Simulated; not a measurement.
# C₆H₁₈ClN₃Ti: single points with varied inputs

How do the results and run time of C₆H₁₈ClN₃Ti respond when the settings are drawn wide?

Computed with an electronic-structure code, Gaussian basis. Level: the settings change from run to run.

### Step 1. The relaxed structure

The geometry comes from an earlier relaxation with PBE0-D4 in a triple-zeta def2 set; it is a stationary point, not always the lowest conformer.

SMILES `C[N](C)[Ti]([Cl])([N](C)C)[N](C)C`, 29 atoms, charge 0, spin multiplicity 1.

Atoms are counted from 1 here; the program's logs count them from 0.

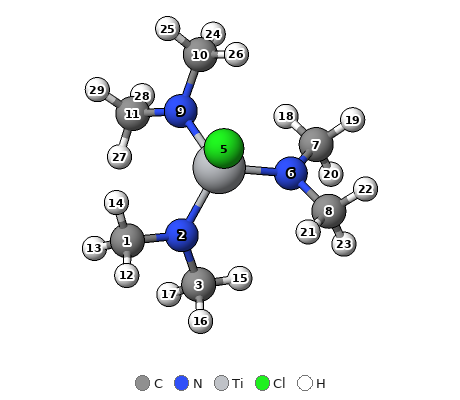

The geometry (carbon grey, nitrogen blue, titanium light grey, chlorine green, hydrogen white); atoms are numbered from 1 in the order of the file.

### Step 2. wB97M-V/aug-cc-pVTZ

Options: high accuracy.

Contents of in.yaml:

```yaml
crystal:
  periodic: [false, false, false]
  atoms:
    - {symbol: C, position_ang: [-1.313357, -1.586567, -2.008083]}
    - {symbol: N, position_ang: [-1.297576, -0.490766, -1.065050]}
    - {symbol: C, position_ang: [-2.613234, -0.053229, -0.684525]}
    - {symbol: Ti, position_ang: [0.404331, 0.165479, -0.621046]}
    - {symbol: Cl, position_ang: [1.618110, 0.661435, -2.475082]}
    - {symbol: N, position_ang: [0.153732, 1.676286, 0.464748]}
    - {symbol: C, position_ang: [0.457489, 1.911142, 1.850312]}
    - {symbol: C, position_ang: [-0.373252, 2.842815, -0.207429]}
    - {symbol: N, position_ang: [1.249591, -1.141649, 0.428389]}
    - {symbol: C, position_ang: [2.629449, -0.870939, 0.764555]}
    - {symbol: C, position_ang: [0.789399, -2.415381, 0.911144]}
    - {symbol: H, position_ang: [-1.833845, -1.312204, -2.935651]}
    - {symbol: H, position_ang: [-1.813963, -2.469991, -1.586771]}
    - {symbol: H, position_ang: [-0.294685, -1.880919, -2.282409]}
    - {symbol: H, position_ang: [-2.549075, 0.775057, 0.021689]}
    - {symbol: H, position_ang: [-3.195576, 0.277602, -1.556649]}
    - {symbol: H, position_ang: [-3.178700, -0.865459, -0.205332]}
    - {symbol: H, position_ang: [0.855666, 1.006613, 2.310950]}
    - {symbol: H, position_ang: [1.196617, 2.716523, 1.969585]}
    - {symbol: H, position_ang: [-0.441393, 2.209655, 2.408878]}
    - {symbol: H, position_ang: [-0.578184, 2.627333, -1.261547]}
    - {symbol: H, position_ang: [0.337595, 3.679730, -0.178465]}
    - {symbol: H, position_ang: [-1.312898, 3.179763, 0.253105]}
    - {symbol: H, position_ang: [2.779812, -0.851863, 1.853401]}
    - {symbol: H, position_ang: [3.302939, -1.629205, 0.342639]}
    - {symbol: H, position_ang: [2.945059, 0.100121, 0.368300]}
    - {symbol: H, position_ang: [-0.251622, -2.575361, 0.629036]}
    - {symbol: H, position_ang: [0.857258, -2.472803, 2.007135]}
    - {symbol: H, position_ang: [1.390816, -3.241319, 0.504572]}
basis:
  gaussian: {orbitals: aug-cc-pVTZ}
hamiltonian: {xc: {name: wB97M-V}}
accuracy: high
```

Started as:

```bash
$ dft run in.yaml --threads 11 --pin off --events-out ev --progress --plain --max-ram 174080MiB --backend cuda --devices 0, --max-vram 75GiB
```

The log of the run:

```text
Functional definition: wB97M-V
  name "wB97M-V"
  cite "Mardirossian & Head-Gordon, J. Chem. Phys. 144, 214110 (2016) doi:10.1063/1.4952647"
  cite "Becke, J. Chem. Phys. 107, 8554 (1997) doi:10.1063/1.475007"
  cite "Vydrov & Van Voorhis, J. Chem. Phys. 133, 244103 (2010) doi:10.1063/1.3521275"
  # Of w^i u^j: cxij and so on, Table III.
  parameter omega = 0.3/bohr
  parameter cx = 0.15
  parameter cx01 = 1.007
  parameter cx10 = 0.259
  parameter css00 = 0.443
  parameter css04 = -1.437
  parameter css10 = -4.535
  parameter css20 = -3.390
  parameter css43 = 4.278
  parameter cos00 = 1.000
  parameter cos10 = 1.358
  parameter cos20 = 2.924
  parameter cos21 = -8.812
  parameter cos60 = -1.390
  parameter cos61 = 9.142
  parameter b = 6.0
  parameter c = 0.01
  gx(w, u) = 1 - cx + cx01*u + cx10*w
  gss(w, u) = css00 + css04*u^4 + css10*w + css20*w^2 + css43*w^4*u^3
  gos(w, u) = cos00 + cos10*w + (cos20 + cos21*u)*w^2 + (cos60 + cos61*u)*w^6
  exchange = spin_sum(e_x_unif_sr(omega)*gx(b97_w, b97_u_x)) + cx*exact_x_sr(omega) + exact_x_lr(omega)
  correlation = spin_sum(e_c_pw_mod_same_spin*gss(b97_w, b97_u_same))
      + integral(e_c_pw_mod_opposite_spin*gos(b97_w_opposite, b97_u_opposite)) + vv10(b, c)
14461 factors; integrals over basis functions are off by at most 2.0e-8 eV
1588 factors; integrals over basis functions are off by at most 2.0e-9 eV
mean field evaluation 1: about -46603.7851 eV, gradient 9.8e1 eV
mean field evaluation 2: about -46517.3662 eV, gradient 2.9e2 eV
mean field evaluation 4: about -46624.0119 eV, gradient 1.7e1 eV
mean field evaluation 8: about -46624.8135 eV, gradient 1.1e0 eV
mean field evaluation 16: about -46624.8169 eV, gradient 1.3e-3 eV
mean field -46624.81686025 eV, -1713.4304161783 hartree, gradient 8.9e-8 eV, S^2 0.000000; 0 other end points of the search recorded, 0 dependent functions left out
reference -46624.81687203 eV, -1713.4304166111 hartree; 57, 57 occupied and 914, 914 virtual orbitals, 14461 factors
Total energy: -46624.81687203 eV, -1713.4304166111 hartree
```

It took 48 s on 1 × H100 with 11 threads of AMD EPYC 7R13, shared host; peak host memory 4.9 GiB.

### Step 3. PBE/pcseg-2

Options: atoms shaken by 0.15 Å, density fitting with def2-universal-jkfit, D3(BJ) with three-body dispersion.

Contents of in.yaml:

```yaml
crystal:
  periodic: [false, false, false]
  atoms:
    - {symbol: C, position_ang: [-1.356702, -1.511558, -2.140315]}
    - {symbol: N, position_ang: [-1.273928, -0.630371, -1.354533]}
    - {symbol: C, position_ang: [-2.558362, -0.110942, -0.775607]}
    - {symbol: Ti, position_ang: [0.487772, 0.256279, -0.778439]}
    - {symbol: Cl, position_ang: [1.405118, 0.453777, -2.659831]}
    - {symbol: N, position_ang: [0.008856, 1.623529, 0.541505]}
    - {symbol: C, position_ang: [0.679237, 1.890977, 1.814552]}
    - {symbol: C, position_ang: [-0.284603, 2.728809, -0.327294]}
    - {symbol: N, position_ang: [1.329936, -1.076420, 0.623832]}
    - {symbol: C, position_ang: [2.700457, -0.896451, 0.415508]}
    - {symbol: C, position_ang: [0.403309, -2.181675, 1.061647]}
    - {symbol: H, position_ang: [-1.748461, -1.356701, -3.049578]}
    - {symbol: H, position_ang: [-1.630647, -2.371074, -1.555348]}
    - {symbol: H, position_ang: [-0.362674, -1.934574, -2.266200]}
    - {symbol: H, position_ang: [-2.527045, 1.014890, -0.096179]}
    - {symbol: H, position_ang: [-3.185869, 0.002188, -1.603186]}
    - {symbol: H, position_ang: [-3.109295, -1.135764, 0.141808]}
    - {symbol: H, position_ang: [0.783209, 1.042426, 2.634227]}
    - {symbol: H, position_ang: [0.961469, 2.745096, 2.130283]}
    - {symbol: H, position_ang: [-0.588087, 2.215682, 2.420354]}
    - {symbol: H, position_ang: [-0.476992, 2.775857, -1.183931]}
    - {symbol: H, position_ang: [0.090549, 3.716541, -0.295417]}
    - {symbol: H, position_ang: [-1.078546, 3.316145, 0.195201]}
    - {symbol: H, position_ang: [2.821551, -0.894114, 1.741433]}
    - {symbol: H, position_ang: [3.492270, -1.657413, 0.148140]}
    - {symbol: H, position_ang: [2.819795, -0.050940, 0.327743]}
    - {symbol: H, position_ang: [-0.118452, -2.490435, 0.480044]}
    - {symbol: H, position_ang: [0.813101, -2.445062, 1.949312]}
    - {symbol: H, position_ang: [1.265960, -3.411159, 0.229774]}
basis:
  gaussian: {orbitals: pcseg-2, fitting: {mean_field: def2-universal-jkfit}}
hamiltonian: {xc: {name: PBE}, dispersion: d3bjatm}
```

Launched as before.

The log of the run:

```text
Functional definition: PBE
  name "PBE"
  cite "Perdew, Burke & Ernzerhof, Phys. Rev. Lett. 77, 3865 (1996) doi:10.1103/PhysRevLett.77.3865"
  parent pbe
  parameter kappa = 0.804
  parameter beta = 0.06672455060314922
  exchange = pbe_x(kappa = kappa, mu = beta*pi^2/3)
  correlation = pbe_c(beta = beta)
1397 factors; integrals over basis functions are off by at most 1.3e0 eV
mean field evaluation 1: about -46527.0428 eV, gradient 1.6e2 eV
mean field evaluation 2: about -45846.0306 eV, gradient 5.4e2 eV
mean field evaluation 4: about -46205.1649 eV, gradient 4.7e2 eV
mean field evaluation 8: about -46589.2302 eV, gradient 2.7e-2 eV
mean field -46589.22504062 eV, -1712.1224409318 hartree, gradient 9.9e-6 eV, S^2 0.000000; 0 other end points of the search recorded, 0 dependent functions left out
reference -46589.22512081 eV, -1712.1224438788 hartree; 57, 57 occupied and 555, 555 virtual orbitals, 1397 factors
Total energy: -46590.18140257 eV, -1712.1575865854 hartree
```

Wall time 3.8 s (1 × H100 with 11 threads of AMD EPYC 7R13, shared host); peak host memory 1 GiB.

### Step 4. B2GP-PLYP/6-31G*

This run has relativity set to none.

Contents of in.yaml:

```yaml
crystal:
  periodic: [false, false, false]
  atoms:
    - {symbol: C, position_ang: [-1.313357, -1.586567, -2.008083]}
    - {symbol: N, position_ang: [-1.297576, -0.490766, -1.065050]}
    - {symbol: C, position_ang: [-2.613234, -0.053229, -0.684525]}
    - {symbol: Ti, position_ang: [0.404331, 0.165479, -0.621046]}
    - {symbol: Cl, position_ang: [1.618110, 0.661435, -2.475082]}
    - {symbol: N, position_ang: [0.153732, 1.676286, 0.464748]}
    - {symbol: C, position_ang: [0.457489, 1.911142, 1.850312]}
    - {symbol: C, position_ang: [-0.373252, 2.842815, -0.207429]}
    - {symbol: N, position_ang: [1.249591, -1.141649, 0.428389]}
    - {symbol: C, position_ang: [2.629449, -0.870939, 0.764555]}
    - {symbol: C, position_ang: [0.789399, -2.415381, 0.911144]}
    - {symbol: H, position_ang: [-1.833845, -1.312204, -2.935651]}
    - {symbol: H, position_ang: [-1.813963, -2.469991, -1.586771]}
    - {symbol: H, position_ang: [-0.294685, -1.880919, -2.282409]}
    - {symbol: H, position_ang: [-2.549075, 0.775057, 0.021689]}
    - {symbol: H, position_ang: [-3.195576, 0.277602, -1.556649]}
    - {symbol: H, position_ang: [-3.178700, -0.865459, -0.205332]}
    - {symbol: H, position_ang: [0.855666, 1.006613, 2.310950]}
    - {symbol: H, position_ang: [1.196617, 2.716523, 1.969585]}
    - {symbol: H, position_ang: [-0.441393, 2.209655, 2.408878]}
    - {symbol: H, position_ang: [-0.578184, 2.627333, -1.261547]}
    - {symbol: H, position_ang: [0.337595, 3.679730, -0.178465]}
    - {symbol: H, position_ang: [-1.312898, 3.179763, 0.253105]}
    - {symbol: H, position_ang: [2.779812, -0.851863, 1.853401]}
    - {symbol: H, position_ang: [3.302939, -1.629205, 0.342639]}
    - {symbol: H, position_ang: [2.945059, 0.100121, 0.368300]}
    - {symbol: H, position_ang: [-0.251622, -2.575361, 0.629036]}
    - {symbol: H, position_ang: [0.857258, -2.472803, 2.007135]}
    - {symbol: H, position_ang: [1.390816, -3.241319, 0.504572]}
basis:
  gaussian: {orbitals: "6-31G*"}
hamiltonian: {xc: {name: B2GP-PLYP}, pseudopotentials: {relativity: none}}
output: {forces: true}
```

Started as:

```bash
$ dft run in.yaml --threads 11 --pin off --events-out ev --progress --plain --max-ram 174080MiB --backend cpu
```

The log of the run:

```text
Functional definition: B2GP-PLYP
  name "B2GP-PLYP"
  cite "Karton, Tarnopolsky, Lamère, Schatz & Martin, J. Phys. Chem. A 112, 12868 (2008) doi:10.1021/jp801805p"
  cite "Becke, Phys. Rev. A 38, 3098 (1988) doi:10.1103/PhysRevA.38.3098"
  cite "Lee, Yang & Parr, Phys. Rev. B 37, 785 (1988) doi:10.1103/PhysRevB.37.785"
  parameter a = 0.65
  parameter c = 0.36
  exchange = (1 - a)*b88_x + a*exact_x
  correlation = (1 - c)*lyp_c + c*(mp2_os + mp2_ss)
2389 factors; integrals over basis functions are off by at most 7.3e-4 eV
mean field evaluation 1: about -46562.7626 eV, gradient 7.5e1 eV
mean field evaluation 2: about -46562.8722 eV, gradient 7.5e1 eV
mean field evaluation 4: about -46574.4307 eV, gradient 2.6e1 eV
mean field evaluation 8: about -46575.9214 eV, gradient 5.6e-1 eV
mean field evaluation 16: about -46575.9287 eV, gradient 1.3e-3 eV
mean field -46575.92873019 eV, -1711.6338105362 hartree, gradient 5.7e-6 eV, S^2 0.000000; 0 other end points of the search recorded, 0 dependent functions left out
19 core orbitals not correlated: weight in the atoms' cores, before any rotation towards them, 1.000 or more for the frozen orbitals, at most 0.000 for the correlated occupied ones
reference -46575.92891262 eV, -1711.6338172402 hartree; 38, 38 occupied and 169, 169 virtual orbitals, 2389 factors
second order -57.04373050 eV of doubles, -0.00000000 eV of singles
the calculation of the forces begins
Total energy: -46596.46465560 eV, -1712.3884918751 hartree
Atom 0 at    -1.313357    -1.586567    -2.008083 Å, force     0.060824    -0.306897    -0.277122 eV/Å
Atom 1 at    -1.297576    -0.490766    -1.065050 Å, force     0.188697     0.113860     0.151193 eV/Å
Atom 2 at    -2.613234    -0.053229    -0.684525 Å, force    -0.386747     0.134192     0.112939 eV/Å
Atom 3 at     0.404331     0.165479    -0.621046 Å, force    -0.047066    -0.019448     0.071846 eV/Å
Atom 4 at     1.618110     0.661435    -2.475082 Å, force     0.155927     0.063728    -0.238063 eV/Å
Atom 5 at     0.153732     1.676286     0.464748 Å, force     0.017013    -0.259655    -0.061007 eV/Å
Atom 6 at     0.457489     1.911142     1.850312 Å, force     0.093593     0.065852     0.408733 eV/Å
Atom 7 at    -0.373252     2.842815    -0.207429 Å, force    -0.146444     0.301607    -0.249811 eV/Å
Atom 8 at     1.249591    -1.141649     0.428389 Å, force    -0.202041     0.147366    -0.095610 eV/Å
Atom 9 at     2.629449    -0.870939     0.764555 Å, force     0.392874     0.130999     0.057649 eV/Å
Atom 10 at     0.789399    -2.415381     0.911144 Å, force    -0.139077    -0.376471     0.138154 eV/Å
Atom 11 at    -1.833845    -1.312204    -2.935651 Å, force     0.006021     0.006716     0.036735 eV/Å
Atom 12 at    -1.813963    -2.469991    -1.586771 Å, force     0.007522     0.039087     0.000337 eV/Å
Atom 13 at    -0.294685    -1.880919    -2.282409 Å, force    -0.045206     0.022795     0.025200 eV/Å
Atom 14 at    -2.549075     0.775057     0.021689 Å, force     0.032309    -0.028746    -0.027521 eV/Å
Atom 15 at    -3.195576     0.277602    -1.556649 Å, force     0.021953    -0.016330     0.013888 eV/Å
Atom 16 at    -3.178700    -0.865459    -0.205332 Å, force     0.024599     0.011072    -0.017956 eV/Å
Atom 17 at     0.855666     1.006613     2.310950 Å, force    -0.014995     0.015105    -0.046557 eV/Å
Atom 18 at     1.196617     2.716523     1.969585 Å, force    -0.022494    -0.014940    -0.014618 eV/Å
Atom 19 at    -0.441393     2.209655     2.408878 Å, force     0.016320    -0.004648    -0.027673 eV/Å
Atom 20 at    -0.578184     2.627333    -1.261547 Å, force     0.011581    -0.004087     0.055167 eV/Å
Atom 21 at     0.337595     3.679730    -0.178465 Å, force    -0.011693    -0.032923     0.014418 eV/Å
Atom 22 at    -1.312898     3.179763     0.253105 Å, force     0.033944    -0.021030     0.001395 eV/Å
Atom 23 at     2.779812    -0.851863     1.853401 Å, force    -0.021650    -0.010098    -0.031969 eV/Å
Atom 24 at     3.302939    -1.629205     0.342639 Å, force    -0.034892     0.009820     0.010649 eV/Å
Atom 25 at     2.945059     0.100121     0.368300 Å, force    -0.030093    -0.044716     0.016907 eV/Å
Atom 26 at    -0.251622    -2.575361     0.629036 Å, force     0.036229     0.035185    -0.007472 eV/Å
Atom 27 at     0.857258    -2.472803     2.007135 Å, force     0.007676     0.013560    -0.028592 eV/Å
Atom 28 at     1.390816    -3.241319     0.504572 Å, force    -0.004685     0.029048     0.008762 eV/Å
Dipole moment:    -0.455539    -0.186157     0.695809 e Å
```

Wall time 15 s (11 threads of AMD EPYC 7R13, shared host); peak memory 1.2 GiB.

Largest force 0.425 eV/Å, dipole 4.09 D.

### Step 5. BLYP/cc-pVDZ

Set apart from the defaults: the search for lower states set to full.

Changes to in.yaml since step 4:

```diff
@@ -33,4 +33,4 @@
 basis:
-  gaussian: {orbitals: "6-31G*"}
-hamiltonian: {xc: {name: B2GP-PLYP}, pseudopotentials: {relativity: none}}
-output: {forces: true}
+  gaussian: {orbitals: cc-pVDZ}
+hamiltonian: {xc: {name: BLYP}}
+scf: {lower_state_search: full}
```

Started as:

```bash
$ dft run in.yaml --threads 11 --pin off --events-out ev --progress --plain --max-ram 174080MiB --backend cuda --devices 0, --max-vram 75GiB
```

The log of the run:

```text
Functional definition: BLYP
  name "BLYP"
  cite "Becke, Phys. Rev. A 38, 3098 (1988) doi:10.1103/PhysRevA.38.3098"
  cite "Lee, Yang & Parr, Phys. Rev. B 37, 785 (1988) doi:10.1103/PhysRevB.37.785"
  parameter beta = 0.0042
  parameter a = 0.04918
  parameter b = 0.132
  parameter c = 0.2533
  parameter d = 0.349
  exchange = b88_x(beta = beta)
  correlation = lyp_c(a = a, b = b, c = c, d = d)
3447 factors; their error is unknown
mean field evaluation 1: about -46590.8428 eV, gradient 1.2e2 eV
mean field evaluation 2: about -46385.1448 eV, gradient 3.1e2 eV
mean field evaluation 4: about -46573.6112 eV, gradient 1.8e2 eV
mean field evaluation 8: about -46623.6978 eV, gradient 1.5e0 eV
mean field evaluation 16: about -46623.5882 eV, gradient 2.1e-2 eV
mean field evaluation 32: about -46546.4494 eV, gradient 1.5e2 eV
mean field evaluation 64: about -46605.5625 eV, gradient 2.2e1 eV
mean field evaluation 96: about -46623.5881 eV, gradient 1.5e-1 eV
mean field -46623.58816653 eV, -1713.3852625169 hartree, gradient 6.7e-5 eV, S^2 0.000000; 3 other end points of the search recorded, 0 dependent functions left out
reference -46623.58874170 eV, -1713.3852836539 hartree; 57, 57 occupied and 220, 220 virtual orbitals, 3447 factors
Total energy: -46623.58874170 eV, -1713.3852836539 hartree
```

Run time: 6.5 s. Hardware: 1 × H100 with 11 threads of AMD EPYC 7R13, shared host; peak host memory 0.97 GiB.

### Step 6. wB97X/def2-SVP

This run has a point charge of 2.00 e beside it.

Changes to in.yaml since step 5:

```diff
@@ -33,4 +33,4 @@
 basis:
-  gaussian: {orbitals: cc-pVDZ}
-hamiltonian: {xc: {name: BLYP}}
-scf: {lower_state_search: full}
+  gaussian: {orbitals: def2-SVP, point_charges: [{charge: 2.00, position_ang: [5.933, -0.844, 0.365]}]}
+hamiltonian: {xc: {name: wB97X}}
+output: {forces: true}
```

Started as:

```bash
$ dft run in.yaml --threads 11 --pin off --events-out ev --progress --plain --max-ram 174080MiB --backend cpu
```

The log of the run:

```text
Functional definition: wB97X
  name "wB97X"
  cite "Chai & Head-Gordon, J. Chem. Phys. 128, 084106 (2008) doi:10.1063/1.2834918"
  cite "Becke, J. Chem. Phys. 107, 8554 (1997) doi:10.1063/1.475007"
  parameter omega = 0.3/bohr
  parameter cx = 0.157706
  parameter cx1 = 0.726479
  parameter cx2 = 1.04760
  parameter cx3 = -5.70635
  parameter cx4 = 13.2794
  parameter css1 = -4.33879
  parameter css2 = 18.2308
  parameter css3 = -31.7430
  parameter css4 = 17.2901
  parameter cos1 = 2.37031
  parameter cos2 = -11.3995
  parameter cos3 = 6.58405
  parameter cos4 = -3.78132
  # The coefficients of nought are those of the uniform gas.
  exchange = spin_sum(e_x_unif_sr(omega)*poly(b97_u_x, 1 - cx, cx1, cx2, cx3, cx4)) + cx*exact_x_sr(omega)
      + exact_x_lr(omega)
  correlation = spin_sum(e_c_pw_same_spin*poly(b97_u_same, 1, css1, css2, css3, css4))
      + integral(e_c_pw_opposite_spin*poly(b97_u_opposite, 1, cos1, cos2, cos3, cos4))
2743 factors; integrals over basis functions are off by at most 1.4e-3 eV
719 factors; integrals over basis functions are off by at most 6.2e-6 eV
mean field evaluation 1: about -46597.5507 eV, gradient 7.3e1 eV
mean field evaluation 2: about -46522.1647 eV, gradient 2.4e2 eV
mean field evaluation 4: about -46610.0464 eV, gradient 1.1e1 eV
mean field evaluation 8: about -46610.7337 eV, gradient 1.2e0 eV
mean field evaluation 16: about -46610.7380 eV, gradient 1.3e-3 eV
mean field -46610.73801775 eV, -1712.9130282593 hartree, gradient 8.6e-5 eV, S^2 0.000000; 0 other end points of the search recorded, 0 dependent functions left out
the calculation of the forces begins
reference -46610.73795030 eV, -1712.9130257806 hartree; 57, 57 occupied and 208, 208 virtual orbitals, 2743 factors
Total energy: -46610.73795030 eV, -1712.9130257806 hartree
Atom 0 at    -1.313357    -1.586567    -2.008083 Å, force     0.094559     0.024229    -0.013418 eV/Å
Atom 1 at    -1.297576    -0.490766    -1.065050 Å, force     1.102104     0.222506     0.318283 eV/Å
Atom 2 at    -2.613234    -0.053229    -0.684525 Å, force    -0.157171     0.144625     0.073105 eV/Å
Atom 3 at     0.404331     0.165479    -0.621046 Å, force    -2.014750     0.951505    -0.430400 eV/Å
Atom 4 at     1.618110     0.661435    -2.475082 Å, force     0.342780    -0.106032     0.193300 eV/Å
Atom 5 at     0.153732     1.676286     0.464748 Å, force     0.368139    -0.673158    -0.458404 eV/Å
Atom 6 at     0.457489     1.911142     1.850312 Å, force    -0.076150    -0.030772    -0.024675 eV/Å
Atom 7 at    -0.373252     2.842815    -0.207429 Å, force    -0.069453    -0.059369    -0.092078 eV/Å
Atom 8 at     1.249591    -1.141649     0.428389 Å, force     1.529554    -0.096165     0.228539 eV/Å
Atom 9 at     2.629449    -0.870939     0.764555 Å, force    -1.291184     0.390850     0.242746 eV/Å
Atom 10 at     0.789399    -2.415381     0.911144 Å, force     0.132632    -0.024408     0.227780 eV/Å
Atom 11 at    -1.833845    -1.312204    -2.935651 Å, force    -0.094254     0.056782    -0.169304 eV/Å
Atom 12 at    -1.813963    -2.469991    -1.586771 Å, force    -0.110305    -0.155305     0.090997 eV/Å
Atom 13 at    -0.294685    -1.880919    -2.282409 Å, force     0.299594    -0.091159    -0.118529 eV/Å
Atom 14 at    -2.549075     0.775057     0.021689 Å, force    -0.019954     0.232718     0.203136 eV/Å
Atom 15 at    -3.195576     0.277602    -1.556649 Å, force    -0.068284     0.053107    -0.160253 eV/Å
Atom 16 at    -3.178700    -0.865459    -0.205332 Å, force    -0.065759    -0.152327     0.082460 eV/Å
Atom 17 at     0.855666     1.006613     2.310950 Å, force     0.075567    -0.319014     0.221808 eV/Å
Atom 18 at     1.196617     2.716523     1.969585 Å, force     0.145907     0.226745     0.031462 eV/Å
Atom 19 at    -0.441393     2.209655     2.408878 Å, force    -0.123036     0.036384     0.128177 eV/Å
Atom 20 at    -0.578184     2.627333    -1.261547 Å, force    -0.069536    -0.037955    -0.291136 eV/Å
Atom 21 at     0.337595     3.679730    -0.178465 Å, force     0.151252     0.180544     0.007668 eV/Å
Atom 22 at    -1.312898     3.179763     0.253105 Å, force    -0.166346     0.047852     0.078354 eV/Å
Atom 23 at     2.779812    -0.851863     1.853401 Å, force     0.124438    -0.072267     0.426900 eV/Å
Atom 24 at     3.302939    -1.629205     0.342639 Å, force     1.086225    -0.867604    -0.419749 eV/Å
Atom 25 at     2.945059     0.100121     0.368300 Å, force    -0.045752     0.555414    -0.246750 eV/Å
Atom 26 at    -0.251622    -2.575361     0.629036 Å, force    -0.239320    -0.022484    -0.082475 eV/Å
Atom 27 at     0.857258    -2.472803     2.007135 Å, force    -0.060120    -0.037463     0.246965 eV/Å
Atom 28 at     1.390816    -3.241319     0.504572 Å, force     0.114972    -0.258695    -0.171418 eV/Å
Dipole moment:    -1.665349     0.111350     0.431014 e Å
```

It took 9.5 s on 11 threads of AMD EPYC 7R13, shared host; peak memory 1.7 GiB.

Largest force 2.269 eV/Å, dipole 8.28 D.

(Part 1 of 2 ends here.)
